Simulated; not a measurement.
**Geometry relaxation of C₁₉H₃₃ClOSi (part 1 of 3)**

System: C₁₉H₃₃ClOSi, SMILES C[Si](C)(Cl)CCCCCCCCCCCOc1ccccc1.
Method: RKS PBE-D4/def2-SVP.

The geometry: GFN2-xTB start.

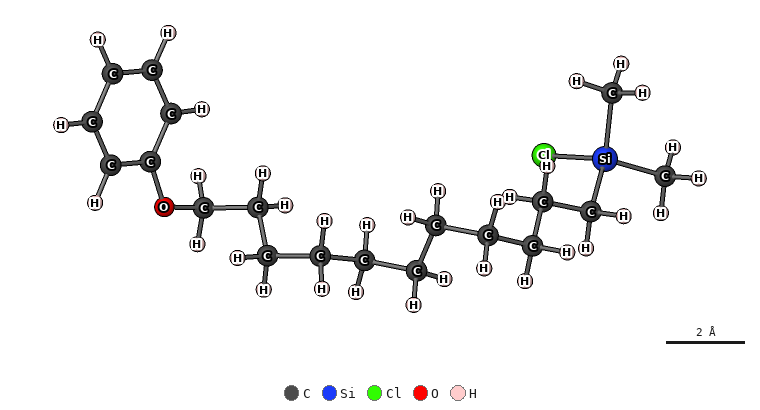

*The starting structure (ball-and-stick view, seen at a tilt).*

**Key numbers**

- outcome: converged
- total energy: −42631.7957 eV
- mean-field energy: −42630.1966 eV
- dispersion energy: −1.5991 eV
- HOMO: −5.16 eV
- LUMO: −0.95 eV
- largest force (length of the vector) at the end: 0.023 eV/Å
- dipole moment: 2.97 D
- hardware: 2 CPU threads and a GPU, shared host
- wall time: 55 s (CPU time 69 s)
- peak memory: 1 GiB

**Input**
```yaml
crystal:
  periodic: [false, false, false]
  atoms:
    - {symbol: C, position_ang: [-7.616180, 1.971210, 0.642640]}
    - {symbol: Si, position_ang: [-5.844690, 1.841700, -0.044840]}
    - {symbol: C, position_ang: [-5.638450, 2.935580, -1.592100]}
    - {symbol: Cl, position_ang: [-4.550840, 2.530470, 1.380540]}
    - {symbol: C, position_ang: [-5.411680, 0.014030, -0.398700]}
    - {symbol: C, position_ang: [-3.997560, -0.198190, -0.938570]}
    - {symbol: C, position_ang: [-3.701590, -1.681000, -1.153350]}
    - {symbol: C, position_ang: [-2.353210, -1.940570, -1.827580]}
    - {symbol: C, position_ang: [-1.132180, -1.413180, -1.071820]}
    - {symbol: C, position_ang: [-0.964430, -2.036320, 0.311730]}
    - {symbol: C, position_ang: [0.254400, -1.500740, 1.063270]}
    - {symbol: C, position_ang: [1.583010, -1.913910, 0.432110]}
    - {symbol: C, position_ang: [2.783320, -1.598500, 1.322490]}
    - {symbol: C, position_ang: [3.024650, -0.100910, 1.498300]}
    - {symbol: C, position_ang: [4.276040, 0.157860, 2.340670]}
    - {symbol: O, position_ang: [5.459970, -0.321470, 1.738610]}
    - {symbol: C, position_ang: [6.084760, 0.413980, 0.778080]}
    - {symbol: C, position_ang: [7.255740, -0.149750, 0.265580]}
    - {symbol: C, position_ang: [7.997830, 0.518160, -0.685200]}
    - {symbol: C, position_ang: [7.585680, 1.758220, -1.149110]}
    - {symbol: C, position_ang: [6.421030, 2.313430, -0.654730]}
    - {symbol: C, position_ang: [5.667140, 1.651710, 0.301070]}
    - {symbol: H, position_ang: [-7.735350, 1.379640, 1.546030]}
    - {symbol: H, position_ang: [-8.346580, 1.618970, -0.078810]}
    - {symbol: H, position_ang: [-7.867640, 2.998840, 0.888340]}
    - {symbol: H, position_ang: [-6.260590, 2.588660, -2.411570]}
    - {symbol: H, position_ang: [-5.916650, 3.964860, -1.382100]}
    - {symbol: H, position_ang: [-4.608990, 2.942540, -1.939390]}
    - {symbol: H, position_ang: [-6.125980, -0.405470, -1.109240]}
    - {symbol: H, position_ang: [-5.519350, -0.567620, 0.519770]}
    - {symbol: H, position_ang: [-3.281520, 0.222310, -0.231660]}
    - {symbol: H, position_ang: [-3.882640, 0.330550, -1.887360]}
    - {symbol: H, position_ang: [-3.746640, -2.202230, -0.195060]}
    - {symbol: H, position_ang: [-4.483940, -2.105880, -1.789030]}
    - {symbol: H, position_ang: [-2.367990, -1.480270, -2.819100]}
    - {symbol: H, position_ang: [-2.236970, -3.018580, -1.967160]}
    - {symbol: H, position_ang: [-1.197610, -0.328010, -0.974290]}
    - {symbol: H, position_ang: [-0.248770, -1.635530, -1.673920]}
    - {symbol: H, position_ang: [-1.851180, -1.824120, 0.911070]}
    - {symbol: H, position_ang: [-0.880160, -3.121240, 0.211920]}
    - {symbol: H, position_ang: [0.224250, -1.878610, 2.088690]}
    - {symbol: H, position_ang: [0.187810, -0.412390, 1.109510]}
    - {symbol: H, position_ang: [1.560620, -2.990370, 0.246010]}
    - {symbol: H, position_ang: [1.711180, -1.413520, -0.529120]}
    - {symbol: H, position_ang: [3.680380, -2.040750, 0.884290]}
    - {symbol: H, position_ang: [2.635580, -2.054770, 2.304310]}
    - {symbol: H, position_ang: [3.137700, 0.363070, 0.516560]}
    - {symbol: H, position_ang: [2.177690, 0.365330, 2.002550]}
    - {symbol: H, position_ang: [4.201220, -0.401810, 3.278270]}
    - {symbol: H, position_ang: [4.371220, 1.223340, 2.584430]}
    - {symbol: H, position_ang: [7.563270, -1.113700, 0.640750]}
    - {symbol: H, position_ang: [8.905350, 0.071400, -1.065080]}
    - {symbol: H, position_ang: [8.169180, 2.283800, -1.889540]}
    - {symbol: H, position_ang: [6.086860, 3.275740, -1.014950]}
    - {symbol: H, position_ang: [4.763460, 2.114020, 0.665790]}
basis:
  gaussian: {orbitals: def2-SVP, fitting: {mean_field: def2-universal-jkfit}}
hamiltonian: {xc: pbe, dispersion: d4}
scf: {lower_state_search: "off"}
output: {orbitals: {seedname: orbitals}}
relax: {f_tol: 0.03, max_steps: 70}
```

Run as:
```bash
dft run in.yaml --threads 2 --pin off --events-out ev --progress --plain --max-ram 32768MiB --backend cuda --devices 0, --max-vram 18GiB
```

**Log**
```
Functional definition: PBE
  name "PBE"
  cite "Perdew, Burke & Ernzerhof, Phys. Rev. Lett. 77, 3865 (1996) doi:10.1103/PhysRevLett.77.3865"
  parent pbe
  parameter kappa = 0.804
  parameter beta = 0.06672455060314922
  exchange = pbe_x(kappa = kappa, mu = beta*pi^2/3)
  correlation = pbe_c(beta = beta)
these checks for a lower state are left out or cut short: stability, starts, cluster_reference, orbital_swaps, neighbouring_geometries, increment
2352 factors; integrals over basis functions are off by at most 2.3e-1 eV
mean field evaluation 1: about -42577.9480 eV, gradient 1.4e2 eV
mean field evaluation 2: about -42513.1362 eV, gradient 2.1e2 eV
mean field evaluation 4: about -42628.8045 eV, gradient 1.9e1 eV
mean field evaluation 8: about -42629.7689 eV, gradient 4.8e-1 eV
mean field evaluation 16: about -42629.7658 eV, gradient 1.1e-3 eV
mean field -42629.76582140 eV, -1566.6149984433 hartree, gradient 2.5e-6 eV, S^2 0.000000; 0 other end points of the search recorded, 0 dependent functions left out
the calculation of the forces begins
reference -42629.76590363 eV, -1566.6150014652 hartree; 93, 93 occupied and 388, 388 virtual orbitals, 2352 factors
relax step   1: F+E_penalty+E_count = -42631.37594366 eV  Δ(F+E_penalty+E_count) = +0.000e0 eV  max|allowed force component| = 1.144e0 eV/Å  Δτ_max = 0.0000 Å  (21 SCF iters, accepted)
these checks for a lower state are left out or cut short: stability, starts, cluster_reference, orbital_swaps, neighbouring_geometries, increment
2352 factors; integrals over basis functions are off by at most 2.4e-1 eV
mean field -42630.16028601 eV, -1566.6294947504 hartree, gradient 2.9e-6 eV, S^2 0.000000; 0 other end points of the search recorded, 0 dependent functions left out
[... from here on the field's lines of each further geometry are left out, up to the last ...]
relax step   2: F+E_penalty+E_count = -42631.75468504 eV  Δ(F+E_penalty+E_count) = -3.787e-1 eV  max|allowed force component| = 3.805e-1 eV/Å  Δτ_max = 0.0939 Å  (20 SCF iters, accepted)
relax step   3: F+E_penalty+E_count = -42631.78836244 eV  Δ(F+E_penalty+E_count) = -3.368e-2 eV  max|allowed force component| = 1.066e-1 eV/Å  Δτ_max = 0.0315 Å  (21 SCF iters, accepted)
relax step   4: F+E_penalty+E_count = -42631.79072213 eV  Δ(F+E_penalty+E_count) = -2.360e-3 eV  max|allowed force component| = 5.434e-2 eV/Å  Δτ_max = 0.0132 Å  (21 SCF iters, accepted)
relax step   5: F+E_penalty+E_count = -42631.79134178 eV  Δ(F+E_penalty+E_count) = -6.197e-4 eV  max|allowed force component| = 2.108e-2 eV/Å  Δτ_max = 0.0132 Å  (14 SCF iters, accepted)
relax step   6: F+E_penalty+E_count = -42631.79241563 eV  Δ(F+E_penalty+E_count) = -1.074e-3 eV  max|allowed force component| = 4.854e-2 eV/Å  Δτ_max = 0.0535 Å  (20 SCF iters, accepted)
relax step   7: F+E_penalty+E_count = -42631.79319692 eV  Δ(F+E_penalty+E_count) = -7.813e-4 eV  max|allowed force component| = 7.362e-2 eV/Å  Δτ_max = 0.0633 Å  (20 SCF iters, accepted)
relax step   8: F+E_penalty+E_count = -42631.79401538 eV  Δ(F+E_penalty+E_count) = -8.185e-4 eV  max|allowed force component| = 6.767e-2 eV/Å  Δτ_max = 0.1022 Å  (19 SCF iters, accepted)
relax step   9: F+E_penalty+E_count = -42631.79454058 eV  Δ(F+E_penalty+E_count) = -5.252e-4 eV  max|allowed force component| = 3.053e-2 eV/Å  Δτ_max = 0.0416 Å  (20 SCF iters, accepted)
relax step  10: F+E_penalty+E_count = -42631.79516037 eV  Δ(F+E_penalty+E_count) = -6.198e-4 eV  max|allowed force component| = 2.898e-2 eV/Å  Δτ_max = 0.0571 Å  (20 SCF iters, accepted)
the calculation of the forces begins
reference -42630.19698753 eV, -1566.6308435065 hartree; 93, 93 occupied and 388, 388 virtual orbitals, 2352 factors
relax step  11: F+E_penalty+E_count = -42631.79544563 eV  Δ(F+E_penalty+E_count) = -2.853e-4 eV  max|allowed force component| = 3.567e-2 eV/Å  Δτ_max = 0.0390 Å  (20 SCF iters, accepted)
these checks for a lower state are left out or cut short: stability, starts, cluster_reference, orbital_swaps, neighbouring_geometries, increment
2352 factors; integrals over basis functions are off by at most 2.5e-1 eV
mean field evaluation 96: about -42630.1966 eV, gradient 1.4e-4 eV
mean field -42630.19656253 eV, -1566.6308278878 hartree, gradient 3.0e-6 eV, S^2 0.000000; 0 other end points of the search recorded, 0 dependent functions left out
the calculation of the forces begins
reference -42630.19664548 eV, -1566.6308309364 hartree; 93, 93 occupied and 388, 388 virtual orbitals, 2352 factors
relax step  12: F+E_penalty+E_count = -42631.79564870 eV  Δ(F+E_penalty+E_count) = -2.031e-4 eV  max|allowed force component| = 2.060e-2 eV/Å  Δτ_max = 0.0360 Å  (20 SCF iters, accepted)
```

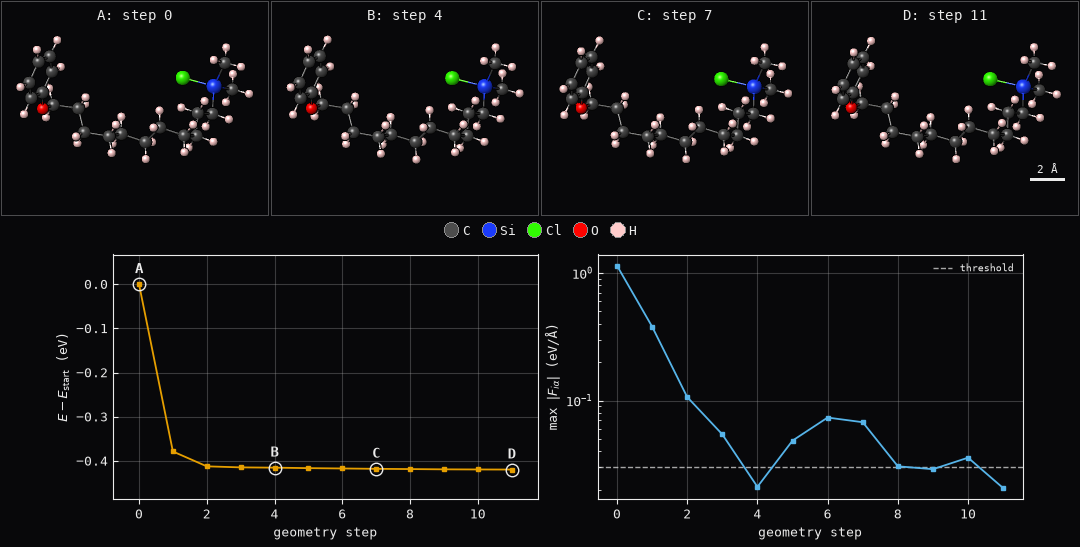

*Frames of the relaxation (ball-and-stick view, seen at a tilt) above the curves, on which the letters mark them (the first geometry is step 0 here and step 1 in the log).*

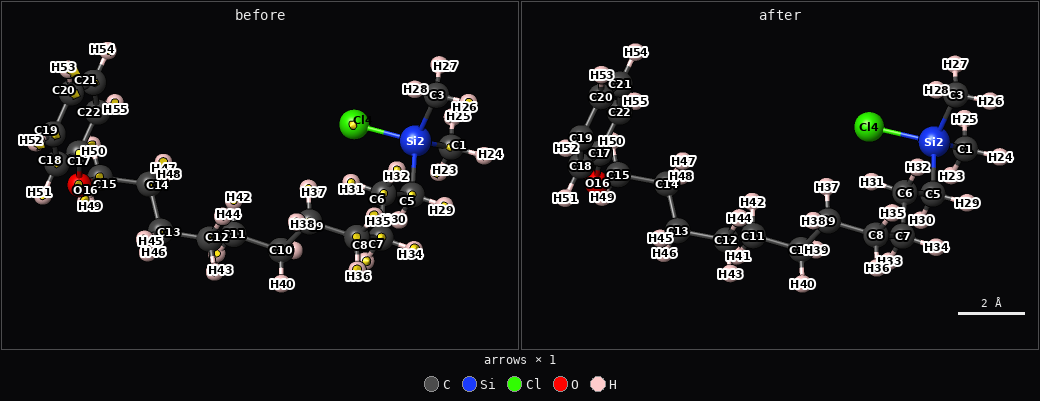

*Before (left) and after (right) the relaxation, at one scale (ball-and-stick view, seen at a tilt). The yellow arrows give the displacements, at true length.*

The atom that moves furthest after the best rigid fit is H53 (0.46 Å). Largest moves by element: H 0.46 Å, C 0.32 Å, Cl 0.22 Å, O 0.19 Å, Si 0.07 Å. Among the contacts that change: Si2–Cl4 2.045 → 2.113 Å, Si2–C3 1.906 → 1.883 Å, C1–Si2 1.905 → 1.882 Å, Si2–C5 1.911 → 1.889 Å. Among the angles that change: Si2–C5–H29 109.9° → 107.6°, C5–C6–C7 111.3° → 113.6°, C13–C14–C15 111.0° → 113.2°. After 11 geometry steps the energy has fallen by 0.420 eV. Largest force component: 1.1 eV/Å at the start, 0.021 eV/Å at the end. (Atoms are counted from 1 in the order of the input.)

```
Total energy: -42631.79573166 eV, -1566.6895962694 hartree
Atom 0 at    -7.479473     1.926126     0.764637 Å, force     0.005409    -0.001962     0.000552 eV/Å
Atom 1 at    -5.789391     1.804046    -0.053529 Å, force    -0.011805     0.003114    -0.001297 eV/Å
Atom 2 at    -5.653471     2.959982    -1.533497 Å, force     0.005913    -0.005070     0.009487 eV/Å
Atom 3 at    -4.351323     2.429606     1.362700 Å, force     0.005281    -0.002827    -0.001223 eV/Å
Atom 4 at    -5.370047     0.018057    -0.505126 Å, force     0.000363     0.002478     0.002176 eV/Å
Atom 5 at    -3.957827    -0.198446    -1.067445 Å, force     0.001071    -0.001149    -0.001175 eV/Å
Atom 6 at    -3.628796    -1.668980    -1.348862 Å, force    -0.001845     0.000891     0.003999 eV/Å
Atom 7 at    -2.237572    -1.905002    -1.956083 Å, force     0.001453    -0.003475    -0.004528 eV/Å
Atom 8 at    -1.049342    -1.402178    -1.120823 Å, force     0.000788     0.001281     0.002544 eV/Å
Atom 9 at    -0.947300    -2.022564     0.277460 Å, force    -0.001532     0.000421     0.001234 eV/Å
Atom 10 at     0.244065    -1.528013     1.109606 Å, force     0.004808    -0.002345     0.000151 eV/Å
Atom 11 at     1.620581    -1.920571     0.557084 Å, force    -0.002485     0.003332    -0.002342 eV/Å
Atom 12 at     2.800153    -1.556521     1.467194 Å, force     0.002204    -0.005149     0.003305 eV/Å
Atom 13 at     3.001820    -0.050918     1.671732 Å, force     0.008256     0.000133     0.001205 eV/Å
Atom 14 at     4.253163     0.283321     2.484289 Å, force    -0.020596     0.007467     0.006978 eV/Å
Atom 15 at     5.453489    -0.219133     1.898003 Å, force     0.010299    -0.003366    -0.007114 eV/Å
Atom 16 at     6.014298     0.431568     0.838639 Å, force    -0.011341    -0.006457     0.004057 eV/Å
Atom 17 at     7.130733    -0.206051     0.253903 Å, force     0.000070     0.001312    -0.004776 eV/Å
Atom 18 at     7.795212     0.385048    -0.824577 Å, force     0.007345     0.010220     0.011253 eV/Å
Atom 19 at     7.362864     1.619657    -1.341739 Å, force     0.000710    -0.001818    -0.005629 eV/Å
Atom 20 at     6.254445     2.250292    -0.761046 Å, force    -0.003099    -0.003338    -0.001394 eV/Å
Atom 21 at     5.573869     1.668410     0.321929 Å, force     0.006555     0.001927    -0.000135 eV/Å
Atom 22 at    -7.531486     1.280252     1.664134 Å, force    -0.000791     0.001503    -0.000037 eV/Å
Atom 23 at    -8.275118     1.603779     0.060827 Å, force    -0.003878    -0.001039    -0.003393 eV/Å
Atom 24 at    -7.695884     2.967776     1.076178 Å, force    -0.000697     0.001051     0.000964 eV/Å
Atom 25 at    -6.383708     2.671336    -2.318122 Å, force    -0.004121    -0.002224    -0.005544 eV/Å
Atom 26 at    -5.860510     4.007761    -1.237017 Å, force    -0.001322     0.004040     0.001807 eV/Å
Atom 27 at    -4.637919     2.924087    -1.975672 Å, force     0.003663     0.000117    -0.002912 eV/Å
Atom 28 at    -6.139608    -0.335455    -1.230153 Å, force     0.000548     0.001009     0.000243 eV/Å
Atom 29 at    -5.515286    -0.599045     0.410032 Å, force     0.000921     0.000390     0.000654 eV/Å
Atom 30 at    -3.221105     0.222657    -0.349468 Å, force    -0.000668    -0.001122    -0.000832 eV/Å
Atom 31 at    -3.829412     0.388763    -2.005208 Å, force     0.000361    -0.000915     0.002227 eV/Å
Atom 32 at    -3.736672    -2.248547    -0.404651 Å, force     0.000400     0.001321    -0.002888 eV/Å
Atom 33 at    -4.396127    -2.086952    -2.037673 Å, force     0.001628     0.001016     0.000104 eV/Å
Atom 34 at    -2.196786    -1.422711    -2.958114 Å, force     0.000575     0.000386     0.000351 eV/Å
Atom 35 at    -2.111176    -2.994753    -2.142107 Å, force     0.000733     0.000274    -0.000528 eV/Å
Atom 36 at    -1.097084    -0.294337    -1.021372 Å, force     0.000390     0.000406     0.000628 eV/Å
Atom 37 at    -0.116080    -1.606038    -1.688239 Å, force    -0.001198     0.000022    -0.000219 eV/Å
Atom 38 at    -1.881276    -1.812087     0.842168 Å, force     0.002801     0.000453    -0.000982 eV/Å
Atom 39 at    -0.896176    -3.131969     0.183179 Å, force    -0.001567    -0.000116    -0.000264 eV/Å
Atom 40 at     0.151575    -1.927755     2.144427 Å, force    -0.000896     0.000913    -0.003581 eV/Å
Atom 41 at     0.175448    -0.421348     1.208389 Å, force     0.000883    -0.000749     0.000597 eV/Å
Atom 42 at     1.631925    -3.018708     0.376894 Å, force    -0.000494     0.002258     0.002657 eV/Å
Atom 43 at     1.778934    -1.451425    -0.439677 Å, force    -0.000862    -0.004135     0.005956 eV/Å
Atom 44 at     3.735720    -1.979613     1.044200 Å, force    -0.006329     0.003861     0.001227 eV/Å
Atom 45 at     2.668215    -2.045233     2.460173 Å, force     0.001479     0.003033    -0.006801 eV/Å
Atom 46 at     3.051836     0.454391     0.682202 Å, force    -0.000584     0.000145     0.001534 eV/Å
Atom 47 at     2.132733     0.396739     2.201037 Å, force    -0.001119    -0.001215    -0.000578 eV/Å
Atom 48 at     4.202617    -0.210566     3.476861 Å, force     0.002247     0.000134    -0.002013 eV/Å
Atom 49 at     4.336146     1.378478     2.667248 Å, force     0.002790    -0.003763    -0.003732 eV/Å
Atom 50 at     7.455691    -1.169003     0.674312 Å, force     0.000329     0.000671     0.000599 eV/Å
Atom 51 at     8.666003    -0.123666    -1.266282 Å, force    -0.002643    -0.004447    -0.004221 eV/Å
Atom 52 at     7.885787     2.082578    -2.191467 Å, force     0.001229     0.000922    -0.000048 eV/Å
Atom 53 at     5.901392     3.216102    -1.154835 Å, force    -0.000001    -0.000016     0.000717 eV/Å
Atom 54 at     4.707219     2.186784     0.753352 Å, force    -0.001631     0.000199     0.000979 eV/Å
Dipole moment:    -0.580258    -0.049408    -0.205547 e Å
Checks for a lower state left out: stability, starts, cluster_reference, orbital_swaps, neighbouring_geometries, increment
```

Hardware: one NVIDIA H100 GPU, with 2 threads of AMD EPYC 7R13. The machine and GPU were shared with other jobs. The program was a development build.
